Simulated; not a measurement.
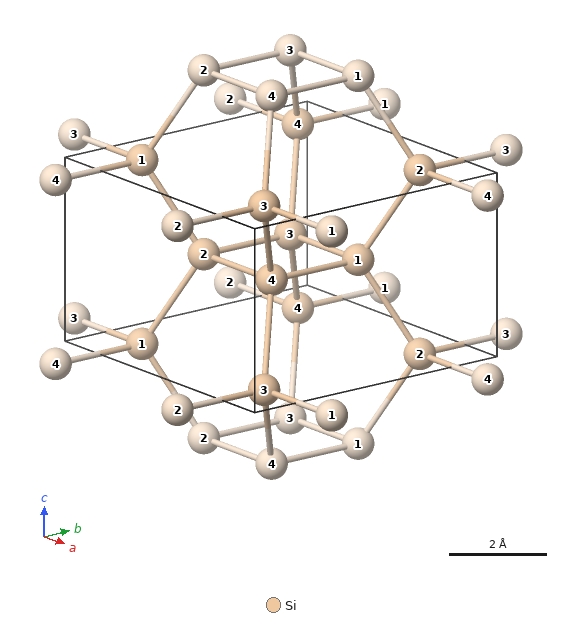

*The structure (ball-and-stick view of the cell 2 times as large as that of the calculation, set on its symmetry axes, seen at an oblique angle; neighbours outside the cell are drawn fainter; atoms are numbered from 1 in the order of the input).*

Near neighbours in the crystal (not all of them lie inside the picture): Si has 4 Si at 2.28 to 2.38 Å.

## Single-point calculation, with input and output: Si

- system: Si (4 atoms in the cell)
- method: DFT PBE, scalar-relativistic, plane waves, PAW, PAW set soft_1, no spin polarisation

The structure derives from a Materials Project entry. Figures and captions count atoms from 1; the log counts them from 0 in places.

The input
```yaml
crystal:
  lattice:
    - [-3.1981857586, 3.1981857586, 1.9998255549]
    - [3.1981857586, -3.1981857586, 1.9998255549]
    - [3.1981857586, 3.1981857586, -1.9998255549]
  atoms:
    - { symbol: Si, position: [0.1786105079, 0.1786105079, 0.3572210158] }
    - { symbol: Si, position: [0.8213894921, 0.8213894921, 0.6427789842] }
    - { symbol: Si, position: [0.1786105079, 0.8213894921, 0.0] }
    - { symbol: Si, position: [0.8213894921, 0.1786105079, 0.0] }
basis:
  ecutwfc: 420
kpoints:
  mp_grid: { grid: [12, 12, 12] }
hamiltonian:
  xc: pbe
  pseudopotentials: { kind: paw, paw: { folder: soft_1 } }
scf:
  occupations: { method: gaussian, width: 0.05 }
output:
  forces: true
  stress: true
  eigenvalues: true
  write_density: true
  write_potential: true
  elf: true
  volumetric_format: npy
```

Hardware: 1 thread of AMD EPYC (Zen 3), 32 GiB of memory available, shared host.

Launch command:
```bash
dft run input.yaml --threads 1 --pin off --max-ram 2048MiB --backend cpu --events-out ev --progress --plain --runs-dir out
```

Log
```
Engine: dft, x86_64-unknown-linux-gnu
Pseudopotentials: kind: paw
Pseudopotential: Si, paw, valence charge 4, recommended cutoff 420 eV (normal), [file]
Functional definition: PBE
  parameter kappa = 0.804
  parameter beta = 0.06672455060314922
  exchange = pbe_x(kappa = kappa, mu = beta*pi^2/3)
  correlation = pbe_c(beta = beta)
Crystal: 4 atoms, lattice volume = 81.820 Å³
Basis set: ecut = 420 eV, 1615 PW (Γ), exchange–correlation on 72×72×72 points (8 copies of the dense FFT grid, shifted against one another)
Bands: 12, of which v1, the nominal top of the filled ones, is band 8 counted from 1 (7 counted from 0)
Symmetry: 16 space group operations
Space group: I4/mmm (ITA 139), of the structure as read, at distance tolerance 4.3e-5 Å
k-points: 163 of 1728
Non-local potential: Si, projectors of the file, l = 0: 2, l = 1: 2, l = 2: 1
PAW form: soft (Blöchl's): semilocal exchange-correlation on the pseudo side does not see the compensation charge
PAW one-centre angular grid: Si, 110 points (default); XC on 64 Gauss nodes
Initial density: superposition of atomic densities (chi_scale 0.1, normalization cell)
Initial wavefunctions: pseudopotential atomic-orbital guess
Functional: x = pbe(κ = 0.804, μ = 0.2195149727645171), c = pbe(β = 0.06672455060314922)
SCF iter   1: F=—  HF=-2543.117065 eV  |F-HF|=—  |Δ(HF+E_count)|=         —  Δρ=4.82e-2  dr2=2.05e0  ethr=3.10e-3  ⟨swp⟩=7.4  Hψ=16062  notcnv=0
preconditioner: auto → none  [insulator: Δε(μ)=0.061 eV  Ē_g=8.046 eV  σ=0.050 eV  W_gap=0.59  n_scr=16 (ndim 8)  ℏωp=16.4 eV  f_vac=0.000  D(μ)=0.03/eV (n_scr^D=0)  ε∞_Penn≈5.2]
SCF iter   2: F=—  HF=-2542.619915 eV  |F-HF|=—  |Δ(HF+E_count)|=   4.97e-1  Δρ=1.99e-2  dr2=2.63e-1  ethr=3.10e-3  ⟨swp⟩=3.3  Hψ=5309  notcnv=0
SCF iter   3: F=—  HF=-2542.575596 eV  |F-HF|=—  |Δ(HF+E_count)|=   4.43e-2  Δρ=4.88e-3  dr2=2.44e-2  ethr=1.65e-3  ⟨swp⟩=3.0  Hψ=3617  notcnv=0
SCF iter   4: F=—  HF=-2542.570084 eV  |F-HF|=—  |Δ(HF+E_count)|=   5.51e-3  Δρ=8.11e-4  dr2=4.11e-4  ethr=1.53e-4  ⟨swp⟩=2.5  Hψ=3653  notcnv=0
SCF iter   5: F=—  HF=-2542.570162 eV  |F-HF|=—  |Δ(HF+E_count)|=   7.78e-5  Δρ=7.09e-5  dr2=2.33e-6  ethr=2.57e-6  ⟨swp⟩=2.7  Hψ=3341  notcnv=0
SCF iter   6: F=—  HF=-2542.570138 eV  |F-HF|=—  |Δ(HF+E_count)|=   2.42e-5  Δρ=9.92e-6  dr2=6.27e-8  ethr=6.25e-10  ⟨swp⟩=12.2  Hψ=17579  notcnv=0
SCF iter   7: F=-2542.570138 eV  HF=-2542.570138 eV  |F-HF|=2.18e-9  |Δ(HF+E_count)|=   1.20e-7  Δρ=1.57e-6  dr2=1.81e-9  ethr=3.92e-10  ⟨swp⟩=6.4  Hψ=12484  notcnv=0
SCF 1 converged in 7 iterations: F = -2542.570138 eV  dr2 = 1.81e-9
  greatest PAW one-centre occupation: 0.631 electrons in one spin orbital (limit 2), on the Si atom at site 3 (counted from 0), in its partial waves of l = 0
SCF converged after 7 iterations
Free energy (F): -2542.570138 eV
Harris-Foulkes:  -2542.570138 eV  (|F-HF|=2.18e-9)
Internal energy: -2542.569660 eV  (E = F + TS)
E sigma→0 (E₀):  -2542.569899 eV
Entropy (-TS):   -0.000478 eV (-0.120 meV/atom)
Fermi energy:    6.143663 eV
--- Per-component energies (eV) ---
  E_band       = 14.364785
  E_kinetic    = 164.535891
  E_local      = -122.384896  (includes V_loc(G=0)·N_el)
  E_nonlocal   = 92.155576
  E_hartree    = 39.120567
  E_xc         = -226.450678
  E_vxc        = -191.728876  (∫ρ·V_xc dr)
  E_paw        = -2046.420738  (= ΣΔE_a)
  E_vpaw       = -6.453994  (= ΣTr[D̂ρ^β])
  E_aug_tail   = 0.000152  (compensation charges beyond the density's cutoff)
  E_ewald      = -443.125533
  E_smearing   = -0.000478  (= −TS)
  E_closure    = -0.000000  (closes the sum)
  Σ components = -2542.570138   (vs F -2542.570138, Δ=0.00e0)
--- Forces (eV/Å), atoms counted from 1 ---
  atom   1  Si     0.86193359     0.86193359     0.00000000
  atom   2  Si    -0.86193359    -0.86193359     0.00000000
  atom   3  Si    -0.86193359     0.86193359     0.00000000
  atom   4  Si     0.86193359    -0.86193359     0.00000000
  max |Σ_I F_I| component: 1.11e-16 eV/Å
--- Stress (GPa, compression-positive) ---
       10.340730       0.000000      -0.000000
        0.000000      10.340730       0.000000
        0.000000       0.000000      -4.564274
  P = ⅓ Tr σ = 5.3724 GPa (53.724 kbar)
--- Band table (eV; the first three rows and the last of 163) ---
  k-point 0: bands = ["-6.1441", "-1.0924", "0.5466", "0.5466", "2.2269", "4.3859", "4.3859", "5.4266", "6.9320", "7.6780", "7.6780", "8.8290"]
  k-point 1: bands = ["-6.1027", "-1.3467", "0.5772", "0.6038", "2.4819", "4.3169", "4.3718", "5.2287", "7.0864", "7.5356", "7.7869", "8.6047"]
  k-point 2: bands = ["-5.9799", "-1.9107", "0.6658", "0.7041", "3.0972", "4.1546", "4.3343", "4.7842", "7.2408", "7.5045", "7.8843", "8.2972"]
  k-point 162: bands = ["-3.5285", "-3.5285", "-3.4379", "1.0144", "2.6142", "5.8097", "5.9480", "6.3324", "6.3324", "9.2831", "10.3361", "10.3361"]
```

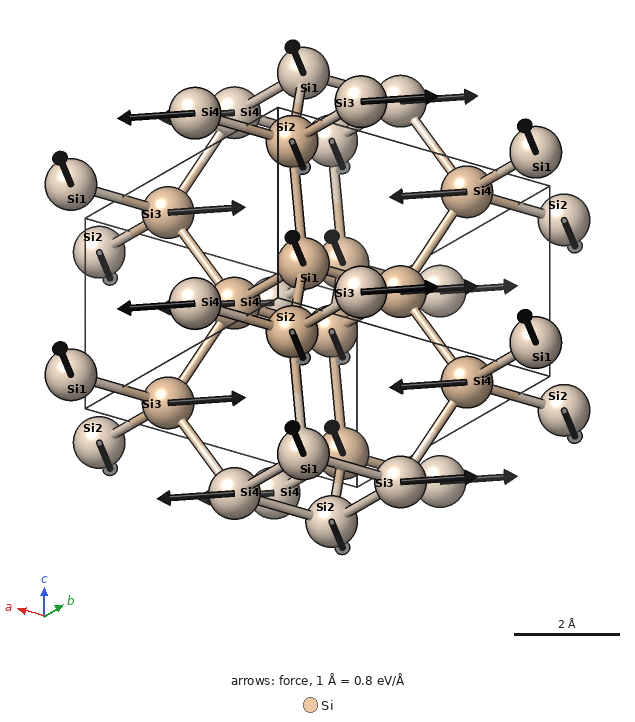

*Forces on the atoms as black arrows (ball-and-stick view of the cell 2 times as large as that of the calculation, set on its symmetry axes, seen at an oblique angle; neighbours outside the cell are drawn fainter; atoms are numbered from 1 in the order of the input).*

The largest act on all 4 Si atoms (1.22 eV/Å). The geometry is not a stationary point of this energy.

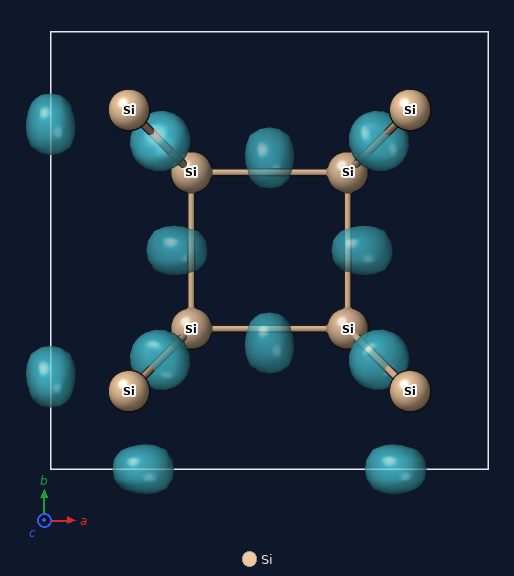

*Isosurface of the electron localisation function at 0.9 (cyan), seen along the c axis. Only the valence region is drawn (cores and ρ < 0.01 e/Å³ removed). Sticks mark near contacts. The outline is the cell set on symmetry axes.*

The ELF exceeds this value in 16 regions between bonded Si–Si atoms (shared pairs), counted in one cell of 8 atoms. Along the contacts the grid gives the following. Si–Si (2.28 Å): the ELF peaks at about 0.95 between the atoms, which marks a shared electron pair. Si–Si (2.38 Å): the ELF peaks at about 0.95 between the atoms (a covalent bond). Core electrons are frozen (PAW), so the fields are smoothed inside the atomic spheres.

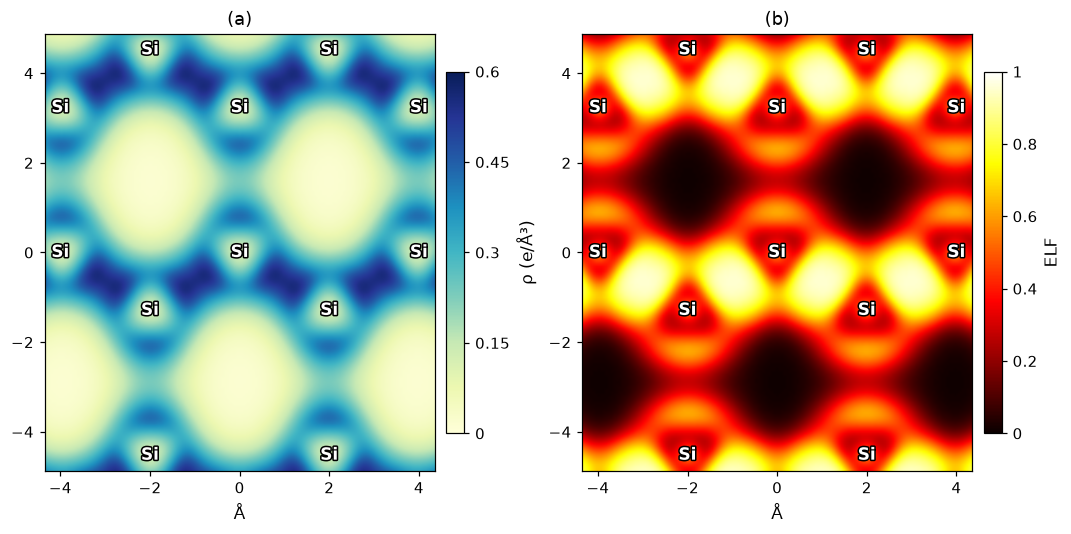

*(a) valence electron density; (b) electron localisation function on the (110) plane of the conventional cell.*

The section cuts through Si sites. Si–Si (2.38 Å): ρ at the midpoint is about 0.55 e/Å³, a local maximum along the line; the ELF peaks at about 0.95 between the atoms (localised, shared-pair bonding). Away from the nuclei the density in this plane falls to 0.02 e/Å³ at its lowest.

Summary

```csv
quantity,value
outcome,converged
space group (tolerance 0.01 Å),I4/mmm (139)
electrons treated,16
free energy,−2542.5701 eV
Fermi energy,6.144 eV
gap on the k-point mesh,none (metallic)
pressure,5.37 GPa
largest force (length of the vector),1.219 eV/Å
wall time,11 s
peak memory,0.47 GiB
```
